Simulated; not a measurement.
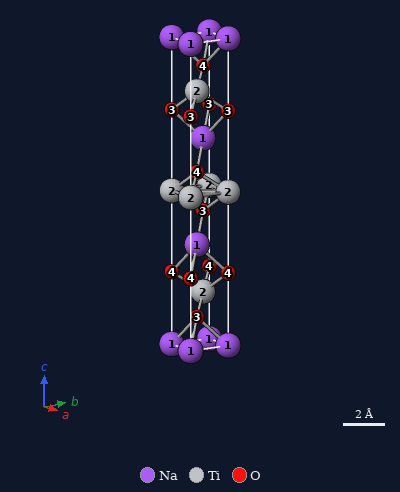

*The structure (ball-and-stick view of the cell 3 times as large as that of the calculation, set on its symmetry axes, seen slightly off an axis; atoms are numbered from 1 in the order of the input).*

**NaTiO2: single-point calculation**

- system: NaTiO2 (4 atoms in the cell)
- method: DFT, LDA, PAW with the program's default frozen-core files, scalar-relativistic, spin-polarised

The structure derives from a Materials Project entry. Its volume is 0.85 times that of the source entry. It belongs to a series of runs on one base structure; here: volume scaled by 0.85, start moments a quarter as large, PAW files. Figures and captions count atoms from 1; the log counts them from 0 in places.

### Log
```
basis.fft_grid_basis auto: the FFT boxes are laid along the combinations [[1, -1, 0], [0, 1, 0], [0, -1, 1]] of the cell's own vectors, 2.854, 5.373 and 2.854 Å long. The dense box has 20×36×20 points. Along the cell's own vectors, as sized, it would have 36×36×36, 3.24 times as many. Of the 12 symmetry operations that the crystal satisfies within crystal.symmetry.tolerance (time reversal apart; of a slab, those that keep its plane) the dense box along the cell's own vectors carries 12, and the one as laid loses 8 of those. basis.fft_grid_basis: typed keeps the cell's own vectors: state it where this run's energies or levels are differenced outside the engine with another run's, or held beside a run that keeps those vectors. Those combinations have planes normal to reciprocal vector 3, as the cell's own vectors have. Each planar average written beside output.write_density, output.write_potential has a row for each plane of the box: 20. The volumetric files lie along those combinations, not along the cell's own vectors: a cube or XSF file states them, and fields.json those of NumPy files.
Engine: dft, x86_64-unknown-linux-gnu
Pseudopotentials: kind: paw
Pseudopotential: Na, paw, valence charge 9, recommended cutoff 420 eV (normal), Na.paw
Pseudopotential: Ti, paw, valence charge 12, recommended cutoff 420 eV (normal), Ti.paw
Pseudopotential: O, paw, valence charge 6, recommended cutoff 420 eV (normal), O.paw
Functional definition: SPW92
  exchange = slater_x
  correlation = pw_c
Crystal: 4 atoms, lattice volume = 36.084 Å³
Basis set: ecut = 420 eV, 689 PW (Γ), FFT grids on a1−a2, a2, −a2+a3
Bands: 21, of which v1, the nominal top of the filled ones, is band 17 counted from 1 (16 counted from 0)
Symmetry: 12 space group operations
Space group: R-3m (ITA 166), of the structure as read, at distance tolerance 3.3e-5 Å
Magnetic group: BNS 166.97 (UNI 1327), of the structure as read, at distance tolerance 3.3e-5 Å
k-points: 116 of 1000
Non-local potential: Na, projectors of the file, l = 0: 3, l = 1: 2, l = 2: 1
Non-local potential: Ti, projectors of the file, l = 0: 3, l = 1: 2, l = 2: 3, l = 3: 1
Non-local potential: O, projectors of the file, l = 0: 2, l = 1: 2, l = 2: 1
PAW form: soft (Blöchl's): semilocal exchange-correlation on the pseudo side does not see the compensation charge
PAW frozen core: Na, regenerated for the run's functional, and the local potential with it (the file was generated under x = pbe(κ = 0.804, μ = 0.2195149727645171), c = pbe(β = 0.06672455060314922))
PAW frozen core: Ti, regenerated for the run's functional, and the local potential with it (the file was generated under x = pbe(κ = 0.804, μ = 0.2195149727645171), c = pbe(β = 0.06672455060314922))
PAW frozen core: O, regenerated for the run's functional, and the local potential with it (the file was generated under x = pbe(κ = 0.804, μ = 0.2195149727645171), c = pbe(β = 0.06672455060314922))
PAW one-centre angular grid: Na, 110 points (default); XC on 64 Gauss nodes
PAW one-centre angular grid: Ti, 590 points (default); XC on 64 Gauss nodes
PAW one-centre angular grid: O, 110 points (default); XC on 64 Gauss nodes
Initial density: superposition of atomic densities (chi_scale 0.1, normalization cell, long waves kept (reshape's long-wave potential 0.08 eV rms))
Starting moments: Σ|m| = 0.25 μB on 1 of 4 sites
Initial wavefunctions: pseudopotential atomic-orbital guess
Functional: x = slater, c = lda
iter 1 solved again at ethr=2.76e-3 eV; its pass at ethr=3.10e-3 eV (dr2=9.11e-1 eV) is discarded
SCF iter   1: F=—  HF=-5032.656259 eV  |F-HF|=—  |Δ(HF+E_count)|=         —  Δρ=3.36e-2 (↑3.30e-2 ↓3.36e-2)  dr2=9.12e-1  dr2_m=2.57e-2  M=0.017 μB ∫|m|=0.023 μB  β_m=0.30  ethr=2.76e-3  ⟨swp⟩=1.0  Hψ=25960  notcnv=0
Mixer restart at iter 1: flushing history
preconditioner: auto → Kerker (q_TF=auto, 2.688 Å⁻¹)  [metal: Δε(μ)=0.005 eV  Ē_g=17.027 eV  σ=0.030 eV  W_gap=0.04  n_scr=16 (ndim 8)  ℏωp=29.6 eV  f_vac=0.000  D(μ)=1.62/eV (n_scr^D=16)]
spin=Collinear: Kerker preconditioning applied to the charge; magnetization (m = ρ↑ − ρ↓) channel mixes plain (no charge-response kernel on spin).
SCF iter   2: F=—  HF=-5032.462836 eV  |F-HF|=—  |Δ(HF+E_count)|=   1.93e-1  Δρ=2.40e-2 (↑2.29e-2 ↓2.40e-2)  dr2=4.82e-1  dr2_m=1.27e-2  M=0.017 μB ∫|m|=0.022 μB  β_m=0.62  ethr=2.76e-3  ⟨swp⟩=1.0  Hψ=4882  notcnv=0
SCF iter   3: F=—  HF=-5032.515342 eV  |F-HF|=—  |Δ(HF+E_count)|=   5.25e-2  Δρ=5.74e-3 (↑5.12e-3 ↓5.74e-3)  dr2=3.97e-2  dr2_m=2.31e-4  M=0.008 μB ∫|m|=0.009 μB  β_m=0.81  ethr=1.46e-3  ⟨swp⟩=2.0  Hψ=9472  notcnv=0
SCF iter   4: F=—  HF=-5032.515196 eV  |F-HF|=—  |Δ(HF+E_count)|=   1.45e-4  Δρ=1.41e-3 (↑1.41e-3 ↓1.40e-3)  dr2=1.84e-3  dr2_m=1.22e-6  M=0.000 μB ∫|m|=0.000 μB  β_m=0.90  ethr=1.20e-4  ⟨swp⟩=2.6  Hψ=8922  notcnv=0
SCF iter   5: F=—  HF=-5032.517118 eV  |F-HF|=—  |Δ(HF+E_count)|=   1.92e-3  Δρ=3.45e-4 (↑3.32e-4 ↓3.45e-4)  dr2=1.68e-4  dr2_m=8.55e-8  M=-0.000 μB ∫|m|=0.000 μB  β_m=0.95  ethr=5.58e-6  ⟨swp⟩=2.3  Hψ=8232  notcnv=0
SCF iter   6: F=—  HF=-5032.517143 eV  |F-HF|=—  |Δ(HF+E_count)|=   2.50e-5  Δρ=1.26e-4 (↑1.26e-4 ↓1.24e-4)  dr2=1.54e-5  dr2_m=5.29e-10  M=-0.000 μB ∫|m|=0.000 μB  β_m=0.96  ethr=5.10e-7  ⟨swp⟩=2.0  Hψ=6665  notcnv=0
SCF iter   7: F=—  HF=-5032.517143 eV  |F-HF|=—  |Δ(HF+E_count)|=   1.04e-7  Δρ=6.01e-5 (↑5.91e-5 ↓6.01e-5)  dr2=3.39e-6  dr2_m=1.17e-9  M=-0.000 μB ∫|m|=0.000 μB  β_m=0.89  ethr=4.68e-8  ⟨swp⟩=2.0  Hψ=6914  notcnv=0
SCF iter   8: F=—  HF=-5032.517142 eV  |F-HF|=—  |Δ(HF+E_count)|=   5.08e-7  Δρ=1.45e-5 (↑1.45e-5 ↓1.32e-5)  dr2=2.23e-7  dr2_m=4.85e-10  M=-0.000 μB ∫|m|=0.000 μB  β_m=0.93  ethr=1.03e-8  ⟨swp⟩=2.0  Hψ=6791  notcnv=0
SCF iter   9: F=—  HF=-5032.517142 eV  |F-HF|=—  |Δ(HF+E_count)|=   5.13e-9  Δρ=6.11e-6 (↑5.22e-6 ↓6.11e-6)  dr2=4.67e-8  dr2_m=1.92e-10  M=-0.000 μB ∫|m|=0.000 μB  β_m=0.91  ethr=6.76e-10  ⟨swp⟩=2.0  Hψ=8800  notcnv=0
SCF iter  10: F=-5032.517142 eV  HF=-5032.517142 eV  |F-HF|=1.98e-9  |Δ(HF+E_count)|=   6.63e-9  Δρ=1.44e-6 (↑1.36e-6 ↓1.44e-6)  dr2=3.22e-9  dr2_m=1.17e-12  M=-0.000 μB ∫|m|=0.000 μB  ethr=1.42e-10  ⟨swp⟩=4.5  Hψ=24473  notcnv=0
SCF 1 converged in 10 iterations: F = -5032.517142 eV  dr2 = 3.22e-9
  greatest PAW one-centre occupation: 1.000 electrons in one spin orbital (limit 2), on the Na atom at site 0 (counted from 0), in its partial waves of l = 1
```

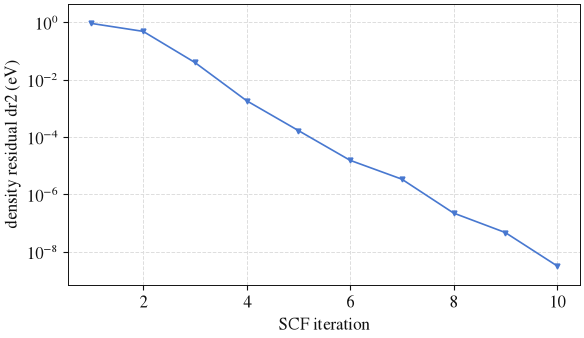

*Convergence of the self-consistent field: density residual dr2 against the SCF iteration.*

The residual falls at every step.

```
WARN: the starting moments were not kept: the SCF closed with an absolute magnetisation of 2.2e-6 μB, where they sum to 0.25 μB in size (1 site). That is at most 0.1 of that sum. Measured as dr2_m measures the in/out step, that magnetisation stands 2.1e-12 eV from none, at or under the dr2_threshold of 1.0e-7 eV: it is no larger than a step whose dr2_m would equal this threshold. The system may hold no moment; this SCF shows only that its start led to no more than that. To try another start: raise the starting moments (crystal.atoms[].spin, magnetization.per_species, magnetization.initial_magnetization, or on a non-collinear deck that types none of these the spinor_matrix: blocks that start its atoms; where the total moment is fixed, keep their sum and leave initial_magnetization as it is; typed ones take the place of any that the run laid by itself, positive ones on a crystal's lanthanoids without a Hubbard term where scf.initial_density.shell_occupations: [] is typed) or, if the notice of its spin-set hold's release reads "site moments contracting" or "site moments show no strong build", lengthen the hold (scf.mixing.spin_hold: { on: { confirm: 4 } }). Each may lead to a state that holds a moment. A second SCF, from the converged charge density, with the starting moments and any scf.initial_density.shell_occupations laid on it anew, would have followed, and was not run: the deck does not ask for one (magnetization.retry_lost_moments is false, the default). To let it run, set magnetization.retry_lost_moments: true and run the deck again, where that key's refused combinations let it; where memory then withholds it, that run's warning says so.
SCF converged after 10 iterations
Magnetization: -0.0000 μB (16.5000 up, 16.5000 down)
Absolute magnetization: 0.0000 μB (∫|ρ↑−ρ↓|, with the PAW one-centre terms)
Spin contamination: 0.0000 ħ² per cell (⟨S²⟩ above its minimum at these occupations)
Per-site moments (μB) at R_I (Å): [(-7.284314380609819e-9, 0.9165375358131683), (-1.284302630041758e-6, 0.8097740933700105), (1.8489785514307185e-8, 0.8097740933700108), (1.8489785627557658e-8, 0.8097740933700105)]
Free energy (F): -5032.517142 eV
Harris-Foulkes:  -5032.517142 eV  (|F-HF|=1.98e-9)
Internal energy: -5032.511822 eV  (E = F + TS)
E sigma→0 (E₀):  -5032.514482 eV
Entropy (-TS):   -0.005320 eV (-1.330 meV/atom)
Fermi energy:    14.081168 eV
--- Per-component energies (eV) ---
  E_band       = -265.711528
  E_kinetic    = 757.024313
  E_local      = -2307.055929  (includes V_loc(G=0)·N_el)
  E_nonlocal   = 227.947039
  E_hartree    = 853.859655
  E_xc         = -285.779532
  E_vxc        = -365.604362  (∫ρ·V_xc dr)
  E_paw        = -1538.649586  (= ΣΔE_a)
  E_vpaw       = -285.747814  (= ΣTr[D̂ρ^β])
  E_aug_tail   = 0.005107  (compensation charges beyond the density's cutoff)
  E_ewald      = -2740.523572
  E_core_change = 0.660683  (= ΣΔE_core)
  E_smearing   = -0.005320  (= −TS)
  E_closure    = 0.000000  (closes the sum)
  Σ components = -5032.517142   (vs F -5032.517142, Δ=0.00e0)
--- Forces (eV/Å), atoms counted from 1 ---
  atom   1  Na     0.00000000     0.00000000     0.00000000
  atom   2  Ti     0.00000000    -0.00000000    -0.00000000
  atom   3  O      0.00000000     0.00000000    -1.65657395
  atom   4  O      0.00000000    -0.00000000     1.65657395
  max |Σ_I F_I| component: 6.66e-16 eV/Å
--- Stress (GPa, compression-positive) ---
       22.187961      -0.000000       0.000000
        0.000000      22.187961      -0.000000
        0.000000      -0.000000      28.797263
  P = ⅓ Tr σ = 24.3911 GPa (243.911 kbar)
--- Band table (eV; the first three rows and the last of 232) ---
  k-point 0 ↑: bands = ["-43.5393", "-37.9960", "-20.2717", "-19.8558", "-19.8558", "-10.7074", "-10.3687", "-10.3687", "-7.2083", "-5.2558", "5.2303", "7.2142", "7.2142", "9.3338", "9.9203", "9.9203", "14.2697", "14.2697", "15.0728", "17.0081", "17.8235"]
  k-point 1 ↑: bands = ["-43.5263", "-37.9913", "-20.2467", "-19.9527", "-19.8736", "-10.6918", "-10.4208", "-10.3769", "-7.0335", "-5.3346", "5.4365", "7.0101", "7.2906", "9.3490", "9.4830", "9.7336", "14.2510", "14.4964", "15.1272", "17.2827", "17.7443"]
  k-point 2 ↑: bands = ["-43.4924", "-37.9791", "-20.2115", "-20.1679", "-19.9197", "-10.6489", "-10.5477", "-10.3982", "-6.6035", "-5.5153", "5.9253", "6.7519", "7.4603", "8.1191", "9.3595", "9.5719", "14.0886", "14.9895", "15.3510", "17.1418", "17.8901"]
  k-point 115 ↓: bands = ["-43.5392", "-37.9963", "-20.2674", "-19.8558", "-19.8558", "-10.7944", "-10.3689", "-10.3689", "-6.7597", "-5.6890", "6.2162", "7.2646", "7.2646", "7.8506", "9.8202", "9.8202", "14.2903", "14.2903", "15.2299", "17.9019", "17.9019"]
```

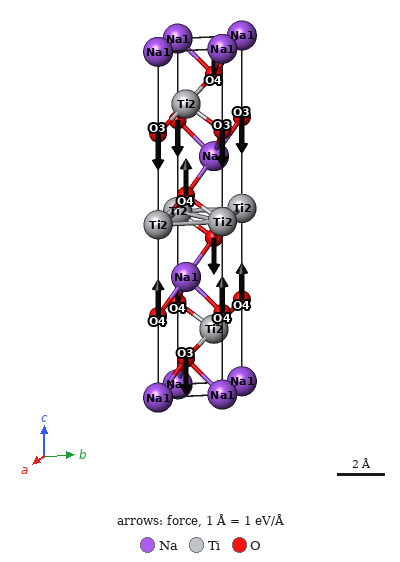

*Forces on the atoms as black arrows (ball-and-stick view of the cell 3 times as large as that of the calculation, set on its symmetry axes, seen slightly off an axis; atoms are numbered from 1 in the order of the input).*

The largest act on O3, O4 (1.66 eV/Å). The geometry is not a stationary point of this energy.

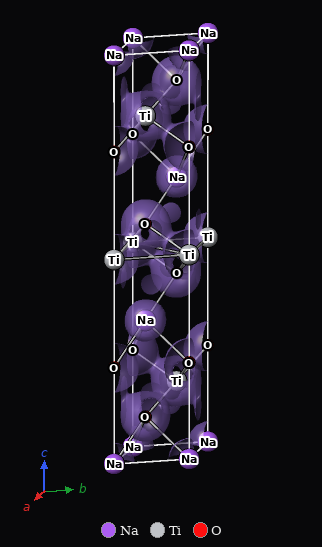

*Isosurface of the valence pseudo-density at 0.5 e/Å³ (purple), seen slightly off an axis. Sticks mark near contacts. The outline is the cell set on symmetry axes.*

At this value the density is joined into sheets; it holds about 85 % of the electrons treated as valence (semicore included). It is pinched off along the Na–O (2.22 Å) and Ti–Ti (2.85 Å) contacts. On the grid the lowest density along these lines, outside the cores, is 0.68 e/Å³ (Ti–O, 1.96 Å), 0.21 e/Å³ (Na–O, 2.22 Å) and 0.24 e/Å³ (Ti–Ti, 2.85 Å). Core electrons are frozen (PAW), so the fields are smoothed inside the atomic spheres.

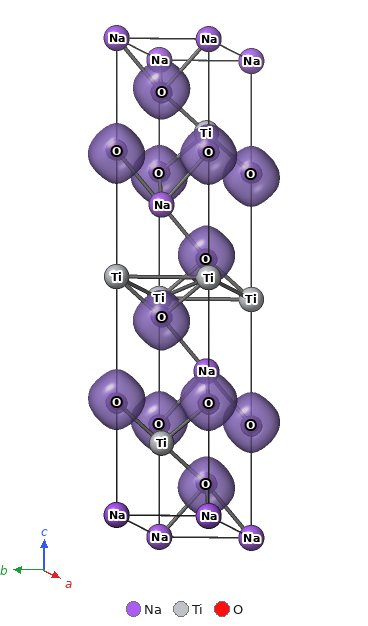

*Isosurface of the ELF at 0.65 (purple), seen at an oblique angle. Only the valence region is drawn (cores and ρ < 0.01 e/Å³ removed). Sticks mark near contacts. The outline is the cell set on symmetry axes.*

Values along the shortest contacts: Ti–O (1.96 Å): the ELF is about 0.15 at the midpoint (no shared pair; the contact is polar). Na–O (2.22 Å): the ELF is about 0.15 at the midpoint; no shared pair; the contact is polar.

This output came from the following input.

### Input
```yaml
crystal:
  lattice:
    - [1.427146227, 0.8239632583, 5.1143443036]
    - [-1.427146227, 0.8239632583, 5.1143443036]
    - [0.0, -1.6479265167, 5.1143443036]
  atoms:
    - { symbol: Na, position: [0.0, 0.0, 0.0] }
    - { symbol: Ti, position: [0.5, 0.5, 0.5], spin: 0.25 }
    - { symbol: O, position: [0.76380361, 0.76380361, 0.76380361] }
    - { symbol: O, position: [0.23619639, 0.23619639, 0.23619639] }
magnetization:
  spin_polarized: true
kpoints:
  mp_grid: { grid: [10, 10, 10] }
scf:
  occupations: { method: fermi_dirac, width: 0.03 }
hamiltonian:
  xc: lda
  pseudopotentials: { kind: paw }
output:
  forces: true
  stress: true
  eigenvalues: true
  write_density: true
  write_potential: true
  elf: true
  volumetric_format: npy
```

Command:
```bash
dft run input.yaml --threads 2 --pin off --max-ram 6144MiB --backend cpu --events-out ev --progress --plain --runs-dir out
```

### Summary

- outcome: converged
- space group (tolerance 0.01 Å): R-3m (166)
- electrons treated: 33
- free energy: −5032.5171 eV
- Fermi energy: 14.081 eV
- net moment of the cell: 0.00 μB
- integrated absolute moment: 0.00 μB
- pressure: 24.39 GPa
- largest force (length of the vector): 1.657 eV/Å
- hardware: 2 threads of AMD EPYC (Zen 4), 16 GiB of memory available, shared host
- wall time: 4.3 s (CPU time 8.2 s)
- peak memory: 0.53 GiB

### Remarks

Warnings of the run: some starting moments were not kept. The cell is under a pressure of 24 GPa at this level, so it is not at its equilibrium volume.
